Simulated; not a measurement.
# CaMg: a line through an energy map

How does the energy of CaMg (Pm-3m, No. 221; 2 atoms in the cell) vary with amplitude of mode 4 (206 cm⁻¹), at equal normal strain along x, y and z = 0.00 %?

Computed with an electronic-structure code (DFT PBEsol, scalar-relativistic, plane waves, PAW, unless a step's input says otherwise).

14 further runs of the same task are left out: 14 set aside as unsound or not needed.

### 1 The system as given

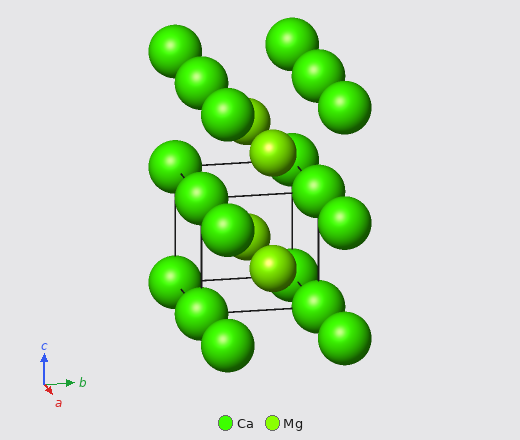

Start, viewed slightly off an axis; calcium green, magnesium green. 2×1×2 cells are drawn. Atoms on the faces are drawn again on the opposite ones.

Structure file:

```cif
data_structure
_symmetry_space_group_name_H-M 'Pm-3m'
_symmetry_Int_Tables_number 221
_cell_length_a 3.9238
_cell_length_b 3.9238
_cell_length_c 3.9238
_cell_angle_alpha 90.000
_cell_angle_beta 90.000
_cell_angle_gamma 90.000
_cell_volume 60.41
loop_
_atom_site_label
_atom_site_type_symbol
_atom_site_symmetry_multiplicity
_atom_site_Wyckoff_symbol
_atom_site_fract_x
_atom_site_fract_y
_atom_site_fract_z
_atom_site_occupancy
Ca1 Ca 1 a 0.00000 0.00000 0.00000 1
Mg1 Mg 1 b 0.50000 0.50000 0.50000 1
```

It goes back to an entry of the Materials Project, which need not be the stable form.

It is the result of an earlier relaxation at this level (volume 30.21 Å³/atom; gap on the mesh: none (metal)).

### 2 The scan

The energy is mapped over a normal mode and a strain (zone-centre modes of the cell shown) (x along [1 0 0], y along [0 1 0], z along [0 0 1] of the conventional cell).

First coordinate, amplitude of mode 4 (206 cm⁻¹), largest displacement in the unstrained cell: 11 values from −0.140 Å. Second coordinate, equal normal strain along x, y and z: 7 values from −2.50 %.

Nothing else is relaxed (the pattern is fixed in fractional coordinates). Energies count from the relaxed high-symmetry cell. Points are written as (first, second).

The modes come from a phonon run on the reference cell, made beforehand.

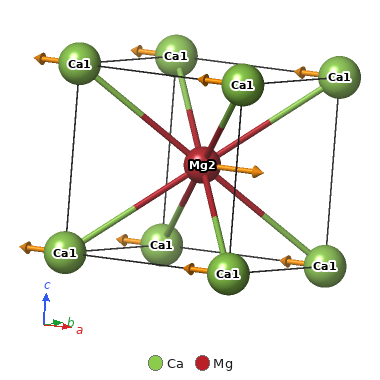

The reference structure; orange arrows give the pattern of the mode.

Displacement patterns for an amplitude of 1 (Å):

```
atom      x1     y1     z1
 Ca1  -0.606  0.000  0.000
 Mg2   1.000  0.000  0.000
```

### 3 Grid point (−0.140 Å, 0.00 %)

input.yaml reads:

```yaml
crystal:
  lattice:
    - [3.9237699168, 0.0, 0.0]
    - [0.0, 3.9237699168, 0.0]
    - [0.0, 0.0, 3.9237699168]
  atoms:
    - { symbol: Ca, position: [0.0216378491, 0.0, 0.0] }
    - { symbol: Mg, position: [0.4643200282, 0.5, 0.5] }
basis:
  ecutwfc: 520.0
kpoints:
  mp_grid: { grid: [12, 12, 12] }
hamiltonian:
  xc: pbesol
scf:
  occupations: { method: gaussian, width: 0.15 }
output:
  forces: true
  stress: true
  eigenvalues: true
```

Command:

```
$ dft run input.yaml --threads 1 --pin off --max-ram 2048MiB --backend cpu --events-out ev --progress --plain --runs-dir out
```

The program printed, cut to the lines that bear on the results:

```text
Warning: RAYON_NUM_THREADS=1 ignored (pool sized by the plan → 1); use --threads N
[...]
Pseudopotentials: kind: paw
Pseudopotential: Ca, paw, valence charge 10, recommended cutoff 420 eV (normal), Ca.paw
Pseudopotential: Mg, paw, valence charge 10, recommended cutoff 420 eV (normal), Mg.paw
Functional definition: PBEsol
[...]
Crystal: 2 atoms, lattice volume = 60.410 Å³
Basis set: ecut = 520 eV, 1647 PW (Γ), exchange–correlation on 60×60×60 points (8 copies of the dense FFT grid, shifted against one another)
Bands: 14, of which v1, the nominal top of the filled ones, is band 10 counted from 1 (9 counted from 0)
Symmetry: 8 space group operations
Space group: P4mm (ITA 99), of the structure as read, at distance tolerance 3.9e-5 Å
k-points: 196 of 1728 (time reversal used)
[...]
SCF iter   1: F=—  HF=-3705.914335 eV  |F-HF|=—  |Δ(HF+E_count)|=         —  Δρ=1.92e-3  dr2=1.95e-3  ethr=1.77e-3  ⟨swp⟩=5.7  Hψ=16549  notcnv=0
[...]
SCF iter   6: F=-3705.913374 eV  HF=-3705.913374 eV  |F-HF|=2.14e-9  |Δ(HF+E_count)|=   1.55e-8  Δρ=4.24e-6  dr2=1.13e-8  ethr=5.00e-10  ⟨swp⟩=5.2  Hψ=12940  notcnv=0
[...]
SCF converged after 6 iterations
Free energy (F): -3705.913374 eV
[...]
E sigma→0 (E₀):  -3705.904075 eV
Entropy (-TS):   -0.018598 eV (-9.299 meV/atom)
Fermi energy:    5.462341 eV
[...]
--- Forces (eV/Å), atoms counted from 1 ---
  atom   1  Ca    -0.52404622    -0.00000000     0.00000000
  atom   2  Mg     0.52407405     0.00000000     0.00000000
[...]
--- Stress (GPa, compression-positive) ---
        0.029906      -0.000000       0.000000
       -0.000000       0.524050       0.000000
        0.000000       0.000000       0.524050
  P = ⅓ Tr σ = 0.3593 GPa (3.593 kbar)
--- Band table (eV; the first three rows and the last of 196) ---
  k-point 0: bands = ["-69.9753", "-36.9178", "-36.9178", "-36.9168", "-35.7799", "-16.8424", "-16.8418", "-16.8418", "0.2619", "6.4513", "6.4529", "9.2870", "9.2870", "9.3566"]
[...]
```

Run time: 19 s. Hardware: 1 thread of Arm Neoverse V1, shared host; peak memory 0.5 GiB.

That is 59 meV from the zero.

### 4 The run at (−0.112 Å, 0.00 %)

Edit input.yaml of step 3 so:

```diff
@@ -6,4 +6,4 @@
   atoms:
-    - { symbol: Ca, position: [0.0216378491, 0.0, 0.0] }
-    - { symbol: Mg, position: [0.4643200282, 0.5, 0.5] }
+    - { symbol: Ca, position: [0.0173102792, 0.0, 0.0] }
+    - { symbol: Mg, position: [0.4714560226, 0.5, 0.5] }
 basis:
```

Command:

```
$ dft run input.yaml --threads 1 --pin off --max-ram 2048MiB --backend cpu --events-out ev --progress --plain --runs-dir out
```

The program printed, cut to the lines that bear on the results:

```text
Warning: RAYON_NUM_THREADS=1 ignored (pool sized by the plan → 1); use --threads N
[...]
[... 4 set-up lines as earlier in the session ...]
[...]
Crystal: 2 atoms, lattice volume = 60.410 Å³
Basis set: ecut = 520 eV, 1647 PW (Γ), exchange–correlation on 60×60×60 points (8 copies of the dense FFT grid, shifted against one another)
Bands: 14, of which v1, the nominal top of the filled ones, is band 10 counted from 1 (9 counted from 0)
[... 2 set-up lines as earlier in the session ...]
k-points: 196 of 1728 (time reversal used)
[...]
SCF iter   1: F=—  HF=-3705.935593 eV  |F-HF|=—  |Δ(HF+E_count)|=         —  Δρ=1.91e-3  dr2=1.96e-3  ethr=1.77e-3  ⟨swp⟩=5.7  Hψ=16556  notcnv=0
[...]
SCF iter   6: F=-3705.934639 eV  HF=-3705.934639 eV  |F-HF|=2.66e-9  |Δ(HF+E_count)|=   2.51e-9  Δρ=4.25e-6  dr2=1.05e-8  ethr=5.00e-10  ⟨swp⟩=5.2  Hψ=13006  notcnv=0
[...]
SCF converged after 6 iterations
Free energy (F): -3705.934639 eV
[...]
E sigma→0 (E₀):  -3705.925363 eV
Entropy (-TS):   -0.018552 eV (-9.276 meV/atom)
Fermi energy:    5.463933 eV
[...]
--- Forces (eV/Å), atoms counted from 1 ---
  atom   1  Ca    -0.42117468    -0.00000000     0.00000000
  atom   2  Mg     0.42119595     0.00000000     0.00000000
[...]
--- Stress (GPa, compression-positive) ---
        0.033132      -0.000000       0.000000
       -0.000000       0.348478       0.000000
        0.000000       0.000000       0.348478
  P = ⅓ Tr σ = 0.2434 GPa (2.434 kbar)
--- Band table (eV; the first three rows and the last of 196) ---
  k-point 0: bands = ["-69.9738", "-36.9161", "-36.9161", "-36.9154", "-35.7798", "-16.8414", "-16.8410", "-16.8410", "0.2617", "6.4602", "6.4614", "9.3146", "9.3146", "9.3659"]
[...]
```

Run time: 18 s. Hardware: 1 thread of Arm Neoverse V1, shared host; peak memory 0.5 GiB.

On the map this point reads 38 meV.

### 5 A run with other settings

Edit input.yaml of step 4 so:

```diff
@@ -15,6 +15,7 @@
 scf:
-  occupations: { method: gaussian, width: 0.15 }
+  occupations: { method: fixed }
+  max_iter: 60
 output:
   forces: true
+  eigenvalues: true
   stress: true
-  eigenvalues: true
```

Command:

```
$ dft run input.yaml --threads 1 --pin off --max-ram 2048MiB --backend cpu --events-out ev --progress --plain --runs-dir out
```

The program printed:

```text
Warning: RAYON_NUM_THREADS=1 ignored (pool sized by the plan → 1); use --threads N
Engine: dft, aarch64-unknown-linux-gnu
[... 4 set-up lines as earlier in the session ...]
  exchange = pbesol_x
  correlation = pbesol_c
Crystal: 2 atoms, lattice volume = 60.410 Å³
Basis set: ecut = 520 eV, 1647 PW (Γ), exchange–correlation on 60×60×60 points (8 copies of the dense FFT grid, shifted against one another)
Bands: 14, of which v1, the nominal top of the filled ones, is band 10 counted from 1 (9 counted from 0)
[... 2 set-up lines as earlier in the session ...]
k-points: 196 of 1728 (time reversal used)
Non-local potential: Ca, projectors of the file, l = 0: 3, l = 1: 2, l = 2: 2
Non-local potential: Mg, projectors of the file, l = 0: 3, l = 1: 2, l = 2: 1
PAW form: soft (Blöchl's): semilocal exchange-correlation on the pseudo side does not see the compensation charge
PAW frozen core: Ca, regenerated for the run's functional, and the local potential with it (the file was generated under x = pbe(κ = 0.804, μ = 0.2195149727645171), c = pbe(β = 0.06672455060314922))
PAW frozen core: Mg, regenerated for the run's functional, and the local potential with it (the file was generated under x = pbe(κ = 0.804, μ = 0.2195149727645171), c = pbe(β = 0.06672455060314922))
PAW one-centre angular grid: Ca, 110 points (default); XC on 64 Gauss nodes
PAW one-centre angular grid: Mg, 110 points (default); XC on 64 Gauss nodes
Initial density: superposition of atomic densities (neutral atoms: chi_scale 0, normalization atom), corrected by the library's trained network
Initial wavefunctions: pseudopotential atomic-orbital guess
Functional: x = pbesol(κ = 0.804, μ = 0.12345679012345678), c = pbesol(β = 0.046)
SCF iter   1: F=—  HF=-3705.745969 eV  |F-HF|=—  |Δ(HF+E_count)|=         —  Δρ=2.81e-3  dr2=5.05e-3  ethr=1.77e-3  ⟨swp⟩=4.0  Hψ=14486  notcnv=0  defer=162
preconditioner: auto → Resta (q_TF=auto, 2.269 Å⁻¹)  ε∞=7.7  [insulator: Δε(μ)=0.002 eV  Ē_g=3.690 eV  n_scr=18 (ndim 8)  ℏωp=9.6 eV  f_vac=0.000  ε∞_Penn≈7.7]
SCF iter   2: F=—  HF=-3705.745170 eV  |F-HF|=—  |Δ(HF+E_count)|=   7.99e-4  Δρ=1.66e-3  dr2=2.22e-3  ethr=2.52e-5  ⟨swp⟩=2.0  Hψ=4700  notcnv=0  defer=387
SCF iter   3: F=—  HF=-3705.744754 eV  |F-HF|=—  |Δ(HF+E_count)|=   4.16e-4  Δρ=4.08e-4  dr2=1.50e-4  ethr=1.11e-5  ⟨swp⟩=2.3  Hψ=3617  notcnv=0  defer=386
SCF iter   4: F=—  HF=-3705.744742 eV  |F-HF|=—  |Δ(HF+E_count)|=   1.16e-5  Δρ=2.66e-4  dr2=8.25e-5  ethr=7.49e-7  ⟨swp⟩=2.3  Hψ=4103  notcnv=0  defer=233
SCF iter   5: F=—  HF=-3705.744688 eV  |F-HF|=—  |Δ(HF+E_count)|=   5.44e-5  Δρ=1.51e-4  dr2=2.49e-5  ethr=4.13e-7  ⟨swp⟩=1.1  Hψ=2768  notcnv=0  defer=4
SCF iter   6: F=—  HF=-3705.744692 eV  |F-HF|=—  |Δ(HF+E_count)|=   4.27e-6  Δρ=2.56e-4  dr2=7.42e-5  ethr=1.24e-7  ⟨swp⟩=1.2  Hψ=2791  notcnv=0  defer=4  recentre
SCF iter   7: F=—  HF=-3705.744687 eV  |F-HF|=—  |Δ(HF+E_count)|=   5.10e-6  Δρ=1.85e-4  dr2=2.38e-5  ethr=1.24e-7  ⟨swp⟩=1.0  Hψ=2744  notcnv=0  defer=4
SCF iter   8: F=—  HF=-3705.744687 eV  |F-HF|=—  |Δ(HF+E_count)|=   4.51e-7  Δρ=1.88e-4  dr2=2.46e-5  ethr=1.19e-7  ⟨swp⟩=1.0  Hψ=2744  notcnv=0  defer=4
SCF iter   9: F=—  HF=-3705.744690 eV  |F-HF|=—  |Δ(HF+E_count)|=   3.21e-6  Δρ=2.26e-4  dr2=7.00e-5  ethr=1.19e-7  ⟨swp⟩=1.0  Hψ=2744  notcnv=0  defer=4  recentre
SCF iter  10: F=—  HF=-3705.744691 eV  |F-HF|=—  |Δ(HF+E_count)|=   2.31e-7  Δρ=2.24e-4  dr2=7.11e-5  ethr=1.19e-7  ⟨swp⟩=1.0  Hψ=2744  notcnv=0  defer=4
[... 40 lines left out ...]
SCF iter  51: F=—  HF=-3705.744685 eV  |F-HF|=—  |Δ(HF+E_count)|=   5.69e-8  Δρ=1.21e-4  dr2=1.08e-5  ethr=3.42e-8  ⟨swp⟩=1.0  Hψ=2744  notcnv=0
SCF iter  52: F=—  HF=-3705.744685 eV  |F-HF|=—  |Δ(HF+E_count)|=   1.62e-8  Δρ=1.15e-4  dr2=9.90e-6  ethr=3.42e-8  ⟨swp⟩=1.0  Hψ=2744  notcnv=0
SCF iter  53: F=—  HF=-3705.744684 eV  |F-HF|=—  |Δ(HF+E_count)|=   2.11e-8  Δρ=1.44e-4  dr2=1.54e-5  ethr=3.42e-8  ⟨swp⟩=1.0  Hψ=2744  notcnv=0
SCF iter  54: F=—  HF=-3705.744685 eV  |F-HF|=—  |Δ(HF+E_count)|=   1.72e-7  Δρ=1.24e-4  dr2=1.14e-5  ethr=3.42e-8  ⟨swp⟩=1.0  Hψ=2744  notcnv=0
SCF iter  55: F=—  HF=-3705.744684 eV  |F-HF|=—  |Δ(HF+E_count)|=   1.63e-7  Δρ=1.20e-4  dr2=1.07e-5  ethr=3.42e-8  ⟨swp⟩=1.0  Hψ=2744  notcnv=0
SCF iter  56: F=—  HF=-3705.744685 eV  |F-HF|=—  |Δ(HF+E_count)|=   8.28e-8  Δρ=1.47e-4  dr2=1.61e-5  ethr=3.42e-8  ⟨swp⟩=1.0  Hψ=2744  notcnv=0
SCF iter  57: F=—  HF=-3705.744684 eV  |F-HF|=—  |Δ(HF+E_count)|=   8.80e-8  Δρ=1.18e-4  dr2=1.04e-5  ethr=3.42e-8  ⟨swp⟩=1.0  Hψ=2744  notcnv=0
SCF iter  58: F=—  HF=-3705.744684 eV  |F-HF|=—  |Δ(HF+E_count)|=   8.19e-9  Δρ=1.20e-4  dr2=1.07e-5  ethr=3.42e-8  ⟨swp⟩=1.0  Hψ=6272  notcnv=0
SCF iter  59: F=—  HF=-3705.744685 eV  |F-HF|=—  |Δ(HF+E_count)|=   5.16e-7  Δρ=1.55e-4  dr2=1.80e-5  ethr=3.42e-8  ⟨swp⟩=1.0  Hψ=6272  notcnv=0
SCF iter  60: F=—  HF=-3705.744685 eV  |F-HF|=—  |Δ(HF+E_count)|=   4.72e-7  Δρ=1.46e-4  dr2=1.59e-5  ethr=3.42e-8  ⟨swp⟩=1.0  Hψ=6272  notcnv=0
Error: did not converge after 60 iterations: dr2 = 1.59e-5 (threshold 1.00e-7), under the density mixer `msr1`, which `scf.mixing.algorithm: auto` chose by the deck's other keys (type `scf.mixing.algorithm: msr1` to keep it); at k-index 83, counted from 0 in this SCF's own list of k-points, the highest band that the last eigensolve's fill by count filled, 5.164649 eV, and the lowest that it left empty, 5.164649 eV, lay 3.979e-13 eV apart, the closest at any k-point: where those lie closer than the levels still move from one iteration to the next, and no symmetry of the run holds them equal, such a fill need not settle, and opposed starting moments at zero total moment, or else a narrow smearing, may settle it (`scf.occupations.method`, Limitations, in the input reference); raise `scf.max_iter`, which need not help a stalled SCF, or adjust the mixing (`scf.mixing`) or, under a smearing, its width (`scf.occupations.width`, in either direction: another width is another result); this SCF holds its density and magnetisation to the symmetry operations that it keeps, and cannot end on a state that breaks one of them: if the state sought breaks one, re-run with `crystal.symmetry.detect: false`, without `crystal.symmetry.time_reversal: true`, on a non-collinear deck whose state breaks time reversal, with `crystal.symmetry.time_reversal: false` beside it (there exact exchange or a DFT+U term alone can polarise the run; a magnetic state wants starting moments), where the deck allows it (that run may end on another state, and need not converge either); this run sums exchange and correlation on more points than the dense box has (`basis.xc_grid`), where a deck that converges on the dense box may not converge: try another level (where the key is left out runs that use forces, runs that use the stress, dielectric runs by a finite field, finite-displacement phonons, runs of phonons.displacement_patterns under a GGA or a meta-GGA, phonons by method: dfpt, dielectric runs by the response, runs on support functions, runs on PAW files under a meta-GGA or a hybrid on one, runs at kind: all_electron or under a hybrid on a GGA, runs under a text's formulas of a gradient, and runs on PAW files that evaluate rPW86 or Becke's exchange or LYP's correlation can take a finer level, which can go by the root key accuracy; a number is taken as typed), or, where it is served, `1`, the dense box, on which forces and the stress change with where the atoms sit on the grid; a lower level also moves a field's Born charges, by the response (dielectric, § Limitations, in the input reference) or by a finite field; under a meta-GGA, try another mixer (`scf.mixing.algorithm: anderson` or `broyden`); mind that the stability of the state on which such a run converges can go unchecked at the default of `scf.lower_state_search`; see `basis.xc_grid`, Limitations — the other mixer that `auto` picks from is left to try (`scf.mixing.algorithm: broyden`); it can need more iterations, either can converge an SCF that the other leaves open, and the two can end on different states; the input reference at `scf.mixing.algorithm` says more, and from which start to try it
```

It took 74 s on 1 thread of Arm Neoverse V1, shared host; peak memory 0.47 GiB.

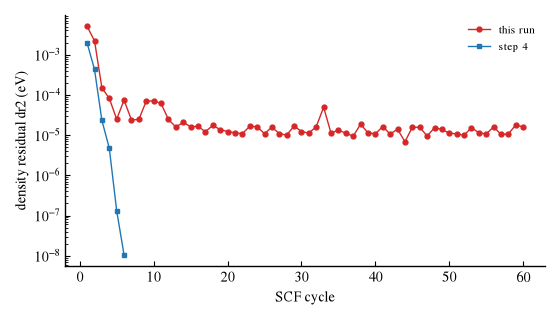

Convergence of the two runs.

### 6 Reading the log

The SCF did not converge in 60 cycles. The density residual dr2 goes down and up again; it began at 0.00505, its best value was 6.8e-6 and its last 1.6e-5 eV (threshold 1.0e-7). Its numbers are not properties of the system.

In the input, scf.occupations.method is fixed; scf.occupations.width is missing. Fixed occupations fill the same number of bands at every k-point, which holds only for a system with a gap.

The cure: set scf.occupations.method to gaussian and scf.occupations.width to 0.15.

### 7 The run at (−0.084 Å, 0.00 %)

Edit input.yaml of step 4 so:

```diff
@@ -6,4 +6,4 @@
   atoms:
-    - { symbol: Ca, position: [0.0173102792, 0.0, 0.0] }
-    - { symbol: Mg, position: [0.4714560226, 0.5, 0.5] }
+    - { symbol: Ca, position: [0.0129827094, 0.0, 0.0] }
+    - { symbol: Mg, position: [0.4785920169, 0.5, 0.5] }
 basis:
```

Command:

```
$ dft run input.yaml --threads 1 --pin off --max-ram 2048MiB --backend cpu --events-out ev --progress --plain --runs-dir out
```

The program printed, cut to the lines that bear on the results:

```text
Warning: RAYON_NUM_THREADS=1 ignored (pool sized by the plan → 1); use --threads N
[...]
[... 4 set-up lines as earlier in the session ...]
[...]
Crystal: 2 atoms, lattice volume = 60.410 Å³
Basis set: ecut = 520 eV, 1647 PW (Γ), exchange–correlation on 60×60×60 points (8 copies of the dense FFT grid, shifted against one another)
Bands: 14, of which v1, the nominal top of the filled ones, is band 10 counted from 1 (9 counted from 0)
[... 2 set-up lines as earlier in the session ...]
k-points: 196 of 1728 (time reversal used)
[...]
SCF iter   1: F=—  HF=-3705.952187 eV  |F-HF|=—  |Δ(HF+E_count)|=         —  Δρ=1.91e-3  dr2=1.96e-3  ethr=1.77e-3  ⟨swp⟩=5.7  Hψ=16547  notcnv=0
[...]
SCF iter   6: F=-3705.951246 eV  HF=-3705.951246 eV  |F-HF|=3.99e-9  |Δ(HF+E_count)|=   4.85e-9  Δρ=4.47e-6  dr2=1.09e-8  ethr=5.00e-10  ⟨swp⟩=5.2  Hψ=12972  notcnv=0
[...]
SCF converged after 6 iterations
Free energy (F): -3705.951246 eV
[...]
E sigma→0 (E₀):  -3705.941987 eV
Entropy (-TS):   -0.018517 eV (-9.258 meV/atom)
Fermi energy:    5.465201 eV
[...]
--- Forces (eV/Å), atoms counted from 1 ---
  atom   1  Ca    -0.31699986    -0.00000000     0.00000000
  atom   2  Mg     0.31701590     0.00000000     0.00000000
[...]
--- Stress (GPa, compression-positive) ---
        0.034482      -0.000000       0.000000
       -0.000000       0.211454       0.000000
        0.000000       0.000000       0.211454
  P = ⅓ Tr σ = 0.1525 GPa (1.525 kbar)
--- Band table (eV; the first three rows and the last of 196) ---
  k-point 0: bands = ["-69.9726", "-36.9147", "-36.9147", "-36.9144", "-35.7797", "-16.8407", "-16.8404", "-16.8404", "0.2615", "6.4673", "6.4681", "9.3402", "9.3402", "9.3731"]
[...]
```

It took 18 s on 1 thread of Arm Neoverse V1, shared host; peak memory 0.5 GiB.

That is 21 meV from the zero.

### 8 Grid point (−0.056 Å, 0.00 %)

Edit input.yaml of step 7 so:

```diff
@@ -6,4 +6,4 @@
   atoms:
-    - { symbol: Ca, position: [0.0129827094, 0.0, 0.0] }
-    - { symbol: Mg, position: [0.4785920169, 0.5, 0.5] }
+    - { symbol: Ca, position: [0.0086551396, 0.0, 0.0] }
+    - { symbol: Mg, position: [0.4857280113, 0.5, 0.5] }
 basis:
```

Command:

```
$ dft run input.yaml --threads 1 --pin off --max-ram 2048MiB --backend cpu --events-out ev --progress --plain --runs-dir out
```

The program printed, cut to the lines that bear on the results:

```text
Warning: RAYON_NUM_THREADS=1 ignored (pool sized by the plan → 1); use --threads N
[...]
[... 4 set-up lines as earlier in the session ...]
[...]
Crystal: 2 atoms, lattice volume = 60.410 Å³
Basis set: ecut = 520 eV, 1647 PW (Γ), exchange–correlation on 60×60×60 points (8 copies of the dense FFT grid, shifted against one another)
Bands: 14, of which v1, the nominal top of the filled ones, is band 10 counted from 1 (9 counted from 0)
[... 2 set-up lines as earlier in the session ...]
k-points: 196 of 1728 (time reversal used)
[...]
SCF iter   1: F=—  HF=-3705.964070 eV  |F-HF|=—  |Δ(HF+E_count)|=         —  Δρ=1.90e-3  dr2=1.97e-3  ethr=1.77e-3  ⟨swp⟩=5.7  Hψ=16536  notcnv=0
[...]
SCF iter   6: F=-3705.963144 eV  HF=-3705.963144 eV  |F-HF|=5.42e-9  |Δ(HF+E_count)|=   1.20e-8  Δρ=4.77e-6  dr2=1.19e-8  ethr=5.00e-10  ⟨swp⟩=5.2  Hψ=12650  notcnv=0
[...]
SCF converged after 6 iterations
Free energy (F): -3705.963144 eV
[...]
E sigma→0 (E₀):  -3705.953897 eV
Entropy (-TS):   -0.018493 eV (-9.246 meV/atom)
Fermi energy:    5.466123 eV
[...]
--- Forces (eV/Å), atoms counted from 1 ---
  atom   1  Ca    -0.21186188    -0.00000000     0.00000000
  atom   2  Mg     0.21187449     0.00000000     0.00000000
[...]
--- Stress (GPa, compression-positive) ---
        0.034813      -0.000000       0.000000
       -0.000000       0.113334       0.000000
        0.000000       0.000000       0.113334
  P = ⅓ Tr σ = 0.0872 GPa (0.872 kbar)
--- Band table (eV; the first three rows and the last of 196) ---
  k-point 0: bands = ["-69.9718", "-36.9138", "-36.9138", "-36.9136", "-35.7796", "-16.8402", "-16.8400", "-16.8400", "0.2614", "6.4725", "6.4729", "9.3618", "9.3618", "9.3782"]
[...]
```

Wall time 18 s (1 thread of Arm Neoverse V1, shared host); peak memory 0.5 GiB.

Energy on the map's scale: 10 meV.

(Part 1 of 2 ends here.)
